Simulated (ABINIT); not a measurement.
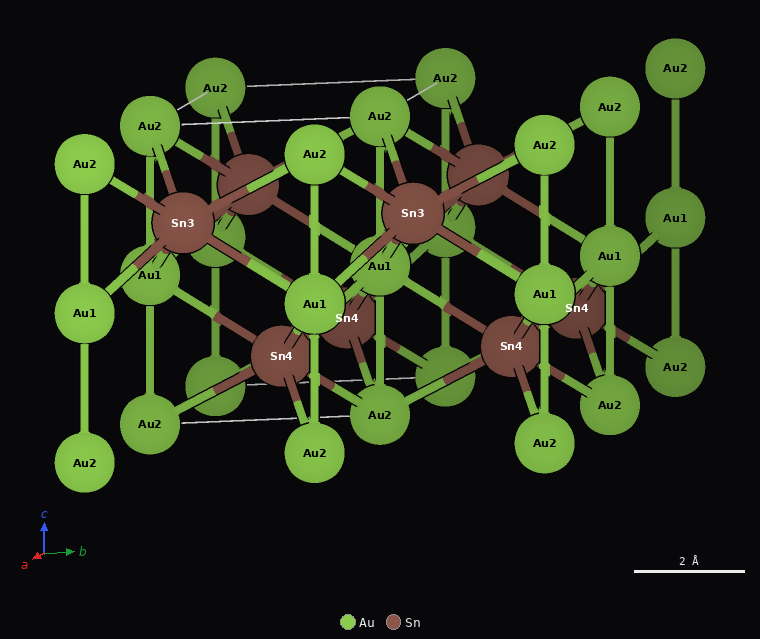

The structure as given in the input (ball-and-stick view of the cell of the calculation, repeated 2 × 2 × 1, seen slightly off an axis; atoms are numbered from 1 in the order of the input). An atom can appear more than once, as a periodic image.

**Run report: SnAu, geometry relaxation (part 1 of 4)**

SnAu (P6₃/mmc, 4 atoms in the cell), computed with Kohn-Sham DFT of a periodic cell, PBEsol, PseudoDojo NC SR PBEsol v0.4.1 standard, no spin polarisation (ABINIT 10.8.3).

The structure derives from an entry of the Crystallography Open Database.

## The input
```
pp_dirpath "./"
pseudos "Au.upf, Sn.upf"

acell 4.314 4.314 5.512 Angstrom
rprim
     1.0000000000     0.0000000000     0.0000000000
    -0.5000000000     0.8660254038     0.0000000000
     0.0000000000     0.0000000000     1.0000000000
ntypat 2
znucl 79 50
natom 4
typat 1 1 2 2
chkprim 0
chksymtnons 0
tolsym 1.0e-6
xred
            0.0            0.0            1/2
            0.0            0.0            0.0
            2/3            1/3            3/4
            1/3            2/3            1/4

ecut 38.0
ecutsm 0.5

kptopt 1
ngkpt 5 5 4
nshiftk 1
shiftk 0.0 0.0 0.0

ixc -116133

nband 40
occopt 3
tsmear 0.05 eV

nstep 80
tolvrs 1.0e-12

iomode 3
prteig 0
prtebands 0
prtwf 0
prtden 0

ionmov 2
optcell 2
ntime 50
tolmxf 2.0e-5
dilatmx 1.08
```

Hardware: 4 threads of Intel Xeon (Sapphire Rapids), 32 GiB of memory available, shared host.

Launch command:
```bash
mpirun --bind-to none -np 4 abinit run.abi > log 2>&1
```

## Output
```
.Version 10.8.3 of ABINIT
 Symmetries : space group P6_3/m m c (#194); Bravais hP (primitive hexag.)
================================================================================
 Values of the parameters that define the memory need of the present run
     intxc =       0    ionmov =       2      iscf =       7    lmnmax =       7
     lnmax =       7     mgfft =      64  mpssoang =       4    mqgrid =    3122
     natom =       4  nloc_mem =       1    nspden =       1   nspinor =       1
    nsppol =       1      nsym =      24    n1xccc =    2501    ntypat =       2
    occopt =       3   xclevel =       2
       mpw =        8470          nfft =      160000          nkpt =          15
================================================================================
================================================================================

--------------------------------------------------------------------------------
------------- Echo of variables that govern the present computation ------------
--------------------------------------------------------------------------------
 -outvars: echo values of preprocessed input variables --------
            acell      8.1522785072E+00  8.1522785072E+00  1.0416170406E+01 Bohr
              amu      1.96966540E+02  1.18710000E+02
          chkprim           0
      chksymtnons           0
          dilatmx      1.08000000E+00
             ecut      3.80000000E+01 Hartree
           ecutsm      5.00000000E-01 Hartree
           ionmov           2
              ixc     -116133
         kptrlatt        5    0    0      0    5    0      0    0    4
          kptrlen      4.07613925E+01
            natom           4
            nband          40
            ngfft          50      50      64
             nkpt          15
            nstep          80
             nsym          24
            ntime          50
           ntypat           2
           occopt           3
          optcell           2
           prtden           0
        prtebands           0
           prteig           0
            prtwf           0
            rprim      1.0000000000E+00  0.0000000000E+00  0.0000000000E+00
                      -5.0000000000E-01  8.6602540380E-01  0.0000000000E+00
                       0.0000000000E+00  0.0000000000E+00  1.0000000000E+00
          spgroup         194
           tolmxf      2.00000000E-05
           tolsym      1.00000000E-06
           tolvrs      1.00000000E-12
           tsmear      1.83746611E-03 Hartree
            typat      1  1  2  2
           xangst      0.0000000000E+00  0.0000000000E+00  2.7560000000E+00
                       0.0000000000E+00  0.0000000000E+00  0.0000000000E+00
                       2.1570000000E+00  1.2453445307E+00  4.1340000000E+00
                       3.1631799714E-16  2.4906890613E+00  1.3780000000E+00
            xcart      0.0000000000E+00  0.0000000000E+00  5.2080852030E+00
                       0.0000000000E+00  0.0000000000E+00  0.0000000000E+00
                       4.0761392536E+00  2.3533600954E+00  7.8121278045E+00
                       5.9775438329E-16  4.7067201907E+00  2.6040426015E+00
             xred      0.0000000000E+00  0.0000000000E+00  5.0000000000E-01
                       0.0000000000E+00  0.0000000000E+00  0.0000000000E+00
                       6.6666666667E-01  3.3333333333E-01  7.5000000000E-01
                       3.3333333333E-01  6.6666666667E-01  2.5000000000E-01
            znucl       79.00000   50.00000

================================================================================

 chkinp: Checking input parameters for consistency.

================================================================================
== DATASET  1 ==================================================================

--- !DatasetInfo
iteration_state: {dtset: 1, }
dimensions: {natom: 4, nkpt: 15, mband: 40, nsppol: 1, nspinor: 1, nspden: 1, mpw: 8470, }
cutoff_energies: {ecut:  38.0, pawecutdg:  -1.0, }
electrons: {nelect:   6.60000000E+01, charge:   0.00000000E+00, occopt:   3.00000000E+00, tsmear:   1.83746611E-03, }
meta: {optdriver: 0, ionmov: 2, optcell: 2, iscf: 7, paral_kgb: 0, }
...

 Real(R)+Recip(G) space primitive vectors, cartesian coordinates (Bohr,Bohr^-1):
 R(1)=  8.1522785  0.0000000  0.0000000  G(1)=  0.1226651  0.0708207  0.0000000
 R(2)= -4.0761393  7.0600803  0.0000000  G(2)=  0.0000000  0.1416414  0.0000000
 R(3)=  0.0000000  0.0000000 10.4161704  G(3)=  0.0000000  0.0000000  0.0960046
 Unit cell volume ucvol=  5.9951040E+02 bohr^3
 Angles (23,13,12)=  9.00000000E+01  9.00000000E+01  1.20000000E+02 degrees

 getcut: wavevector=  0.0000  0.0000  0.0000  ngfft=  50  50  64
         ecut(hartree)=     44.323   => boxcut(ratio)=   2.04704

--- Pseudopotential description ------------------------------------------------
- pspini: atom type   1  psp file is ./Au.upf
  79.00000  19.00000  180301                  znucl, zion, pspdat
12 -116133 3 -1 1340                          pspcod,pspxc,lmax,lloc,mmax
     nproj     2     2     2     1

- pspini: atom type   2  psp file is ./Sn.upf
  50.00000  14.00000  180301                  znucl, zion, pspdat
12 -116133 2 -1 1628                          pspcod,pspxc,lmax,lloc,mmax
     nproj     2     2     2     0

   8.53579918E+03                                ecore*ucvol(ha*bohr**3)
--------------------------------------------------------------------------------

================================================================================

=== [ionmov= 2] Broyden-Fletcher-Goldfarb-Shanno method (forces)
================================================================================

--- Iteration: ( 1/50) Internal Cycle: (1/1)
--------------------------------------------------------------------------------

---SELF-CONSISTENT-FIELD CONVERGENCE--------------------------------------------

--- !BeginCycle
iteration_state: {dtset: 1, itime: 1, icycle: 1, }
solver: {iscf: 7, nstep: 80, nline: 4, wfoptalg: 0, }
tolerances: {tolvrs: 1.00E-12, }
...

     iter   Etot(hartree)      deltaE(h)  residm     vres2
 ETOT  1  -451.55516728975    -4.516E+02 1.920E-01 1.260E+03
 ETOT  2  -451.89224820600    -3.371E-01 2.376E-02 1.789E+03
 ETOT  3  -452.12832969552    -2.361E-01 1.211E-02 4.341E+01
 ETOT  4  -452.13223190003    -3.902E-03 2.365E-03 7.880E+00
 ETOT  5  -452.13312474203    -8.928E-04 5.519E-04 2.346E-02
 ETOT  6  -452.13312516457    -4.225E-07 3.572E-04 2.449E-02
 ETOT  7  -452.13312775720    -2.593E-06 4.707E-04 4.585E-05
 ETOT  8  -452.13312775698     2.236E-10 5.030E-04 4.464E-05
 ETOT  9  -452.13312776167    -4.689E-09 4.182E-04 7.746E-08
 ETOT 10  -452.13312776168    -1.069E-11 3.390E-04 7.592E-10
 ETOT 11  -452.13312776167     5.684E-12 2.114E-04 7.847E-12
 ETOT 12  -452.13312776167    -3.524E-12 2.558E-04 2.199E-14

 At SCF step   12       vres2   =  2.20E-14 < tolvrs=  1.00E-12 =>converged.

 Cartesian components of stress tensor (hartree/bohr^3)
  sigma(1 1)= -5.24310262E-05  sigma(3 2)=  0.00000000E+00
  sigma(2 2)= -5.24310270E-05  sigma(3 1)=  0.00000000E+00
  sigma(3 3)= -6.03998924E-05  sigma(2 1)=  0.00000000E+00

--- !ResultsGS
iteration_state: {dtset: 1, itime: 1, icycle: 1, }
comment   : Summary of ground state results
lattice_vectors:
- [  8.1522785,   0.0000000,   0.0000000, ]
- [ -4.0761393,   7.0600803,   0.0000000, ]
- [  0.0000000,   0.0000000,  10.4161704, ]
lattice_lengths: [   8.15228,    8.15228,   10.41617, ]
lattice_angles: [ 90.000,  90.000, 120.000, ] # degrees, (23, 13, 12)
lattice_volume:   5.9951040E+02
convergence: {deltae: -3.524E-12, res2:  2.199E-14, residm:  2.558E-04, diffor: null, }
etotal    :  -4.52133128E+02
entropy   :   0.00000000E+00
fermie    :   3.28179993E-01
cartesian_stress_tensor: # hartree/bohr^3
- [ -5.24310262E-05,   0.00000000E+00,   0.00000000E+00, ]
- [  0.00000000E+00,  -5.24310270E-05,   0.00000000E+00, ]
- [  0.00000000E+00,   0.00000000E+00,  -6.03998924E-05, ]
pressure_GPa:   1.6207E+00
xred      :
- [  0.0000E+00,   0.0000E+00,   5.0000E-01, Au]
- [  0.0000E+00,   0.0000E+00,   0.0000E+00, Au]
- [  6.6667E-01,   3.3333E-01,   7.5000E-01, Sn]
- [  3.3333E-01,   6.6667E-01,   2.5000E-01, Sn]
cartesian_forces: # hartree/bohr
- [ -1.32117431E-28,  -7.62780341E-29,  -4.41783154E-32, ]
- [ -1.32117431E-28,  -7.62780341E-29,  -4.41783154E-32, ]
- [ -1.32117431E-28,   2.28834102E-28,   1.32534946E-31, ]
- [  3.96352292E-28,  -7.62780341E-29,  -4.41783154E-32, ]
force_length_stats: {min:   1.52556075E-28, max:   4.03625420E-28, mean:   2.43243116E-28, }
...

 Integrated electronic density in atomic spheres:
 ------------------------------------------------
 Atom  Sphere_radius  Integrated_density
    1        2.00000         15.57259469
    2        2.00000         15.57259469
    3        2.00000         10.54098436
    4        2.00000         10.54098436

---OUTPUT-----------------------------------------------------------------------

 Cartesian coordinates (xcart) [bohr]
  0.00000000000000E+00  0.00000000000000E+00  5.20808520300185E+00
  0.00000000000000E+00  0.00000000000000E+00  0.00000000000000E+00
  4.07613925358309E+00  2.35336009535288E+00  7.81212780450277E+00
  5.97754383293798E-16  4.70672019070576E+00  2.60404260150092E+00
 Reduced coordinates (xred)
  0.00000000000000E+00  0.00000000000000E+00  5.00000000000000E-01
  0.00000000000000E+00  0.00000000000000E+00  0.00000000000000E+00
  6.66666666666667E-01  3.33333333333333E-01  7.50000000000000E-01
  3.33333333333333E-01  6.66666666666667E-01  2.50000000000000E-01
 Cartesian forces (fcart) [Ha/bohr]; max,rms= 3.96352E-28 1.52556E-28 (free atoms)
 -1.32117430521415E-28 -7.62780340748102E-29 -4.41783153925449E-32
 -1.32117430521415E-28 -7.62780340748102E-29 -4.41783153925449E-32
 -1.32117430521415E-28  2.28834102224431E-28  1.32534946177635E-31
  3.96352291564246E-28 -7.62780340748102E-29 -4.41783153925449E-32
 Gradient of E wrt nuclear positions in reduced coordinates (gred)
  1.07705808926175E-27  1.12564412824473E-44  4.60168861378923E-31
  1.07705808926175E-27  1.12564412824473E-44  4.60168861378923E-31
  1.07705808926175E-27 -2.15411617852351E-27 -1.38050658413677E-30
 -3.23117426778526E-27  2.15411617852351E-27  4.60168861378923E-31
 Scale of Primitive Cell (acell) [bohr]
  8.15227850716617E+00  8.15227850716617E+00  1.04161704060037E+01
 Real space primitive translations (rprimd) [bohr]
  8.15227850716617E+00  0.00000000000000E+00  0.00000000000000E+00
 -4.07613925358309E+00  7.06008028605865E+00  0.00000000000000E+00
  0.00000000000000E+00  0.00000000000000E+00  1.04161704060037E+01
 Unitary Cell Volume (ucvol) [Bohr^3]=  5.99510403755170E+02
 Angles (23,13,12)= [degrees]
  9.00000000000000E+01  9.00000000000000E+01  1.19999999999554E+02
 Lengths [Bohr]
  8.15227850716617E+00  8.15227850727604E+00  1.04161704060037E+01
 Stress tensor in cartesian coordinates (strten) [Ha/bohr^3]
 -5.24310261556006E-05  0.00000000000000E+00  0.00000000000000E+00
  0.00000000000000E+00 -5.24310270072111E-05  0.00000000000000E+00
  0.00000000000000E+00  0.00000000000000E+00 -6.03998923744652E-05
 Total energy (etotal) [Ha]= -4.52133127761674E+02

--- Iteration: ( 2/50) Internal Cycle: (1/1)
--------------------------------------------------------------------------------

---SELF-CONSISTENT-FIELD CONVERGENCE--------------------------------------------

--- !BeginCycle
iteration_state: {dtset: 1, itime: 2, icycle: 1, }
solver: {iscf: 7, nstep: 80, nline: 4, wfoptalg: 0, }
tolerances: {tolvrs: 1.00E-12, }
...

     iter   Etot(hartree)      deltaE(h)  residm     vres2
 ETOT  1  -452.12777279630    -4.521E+02 2.184E-04 4.446E+01
 ETOT  2  -452.12749358799     2.792E-04 9.940E-05 3.765E+01
 ETOT  3  -452.13322322993    -5.730E-03 6.197E-05 3.911E-01
 ETOT  4  -452.13326553059    -4.230E-05 4.267E-05 1.437E-02
 ETOT  5  -452.13326657116    -1.041E-06 2.040E-05 4.140E-04
 ETOT  6  -452.13326661605    -4.489E-08 1.971E-05 1.462E-05
 ETOT  7  -452.13326661772    -1.663E-09 9.223E-06 1.973E-07
 ETOT  8  -452.13326661774    -2.404E-11 8.927E-06 1.480E-09
 ETOT  9  -452.13326661775    -1.171E-11 3.790E-06 2.519E-11
 ETOT 10  -452.13326661774     1.017E-11 3.852E-06 1.160E-12
 ETOT 11  -452.13326661773     6.537E-12 1.407E-06 4.484E-14

 At SCF step   11       vres2   =  4.48E-14 < tolvrs=  1.00E-12 =>converged.

 Cartesian components of stress tensor (hartree/bohr^3)
  sigma(1 1)= -3.66538694E-05  sigma(3 2)=  0.00000000E+00
  sigma(2 2)= -3.66538702E-05  sigma(3 1)=  0.00000000E+00
  sigma(3 3)= -4.04053598E-05  sigma(2 1)=  0.00000000E+00
```

Timing: the PBEsol cell relaxation behind this (4 atoms in its input) needed 7.9 min of wall time on 4 MPI ranks of Intel Xeon Platinum 8488C (Sapphire Rapids). The machine was shared with other jobs, which can slow a run.
